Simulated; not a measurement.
Run report: CH4BrSi (charge +1), single-point calculation

CH4BrSi, charge +1, SMILES C[SiH+]Br, computed with RKS B3LYP-D4/def2-TZVPP.

The geometry is a minimum found at another level. The geometry comes from this level: PBE0-D4/def2-TZVP.

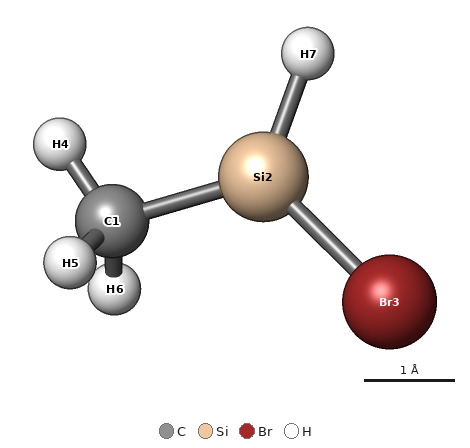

**Figure 1.** The input geometry (ball-and-stick view, seen at a tilt; atoms are numbered from 1 in the order of the input). Bond lengths as drawn: Br–Si 2.11 Å, C–H 1.09 to 1.10 Å, C–Si 1.81 Å and H–Si 1.47 Å.

## Input
```yaml
crystal:
  periodic: [false, false, false]
  atoms:
    - {symbol: C, position_ang: [-0.714047, 0.459035, -0.284955]}
    - {symbol: Si, position_ang: [0.828521, -0.316210, 0.271906]}
    - {symbol: Br, position_ang: [0.890304, -2.344665, 0.860510]}
    - {symbol: H, position_ang: [-0.553184, 1.512258, -0.525750]}
    - {symbol: H, position_ang: [-1.475929, 0.364080, 0.497643]}
    - {symbol: H, position_ang: [-1.090430, -0.072382, -1.167515]}
    - {symbol: H, position_ang: [2.114765, 0.397874, 0.348161]}
basis:
  gaussian: {orbitals: def2-TZVPP}
total_charge: 1
hamiltonian: {xc: {name: B3LYP}, dispersion: d4}
```

Run on 2 threads of Arm Neoverse V2, 23 GiB of memory available, shared host.

Launched with:
```bash
dft run in.yaml --threads 2 --pin off --events-out ev --progress --plain --max-ram 4352MiB
```

## The program's output
```
Functional definition: B3LYP
  name "B3LYP"
  cite "Stephens, Devlin, Chabalowski & Frisch, J. Phys. Chem. 98, 11623 (1994) doi:10.1021/j100096a001"
  cite "Becke, Phys. Rev. A 38, 3098 (1988) doi:10.1103/PhysRevA.38.3098"
  cite "Lee, Yang & Parr, Phys. Rev. B 37, 785 (1988) doi:10.1103/PhysRevB.37.785"
  cite "Vosko, Wilk & Nusair, Can. J. Phys. 58, 1200 (1980) doi:10.1139/p80-159"
  parameter a0 = 0.2
  parameter ax = 0.72
  parameter ac = 0.81
  exchange = (1 - a0 - ax)*slater_x + ax*b88_x + a0*exact_x
  correlation = (1 - ac)*vwn_rpa_c + ac*lyp_c
1120 factors; their error is unknown
mean field evaluation 1: about -79010.5886 eV, gradient 6.9e1 eV
mean field evaluation 2: about -79002.3707 eV, gradient 7.8e1 eV
mean field evaluation 4: about -79020.9138 eV, gradient 5.2e0 eV
mean field evaluation 8: about -79021.3071 eV, gradient 4.5e-1 eV
mean field -79021.30726130 eV, -2903.9794792869 hartree, gradient 8.2e-5 eV, S^2 0.000000; 0 other end points of the search recorded, 0 dependent functions left out
reference -79021.30749771 eV, -2903.9794879747 hartree; 29, 29 occupied and 148, 148 virtual orbitals, 1120 factors
Total energy: -79021.51439786 eV, -2903.9870914150 hartree
```

## Summary

| quantity | value |
| --- | --- |
| outcome | converged |
| total energy | −79021.5144 eV |
| mean-field energy | −79021.3075 eV |
| dispersion energy | −0.2069 eV |
| SCF solution under orbital rotations | stable |
| wall time | 2.2 s (CPU time 4.2 s) |
| peak memory | 0.39 GiB |
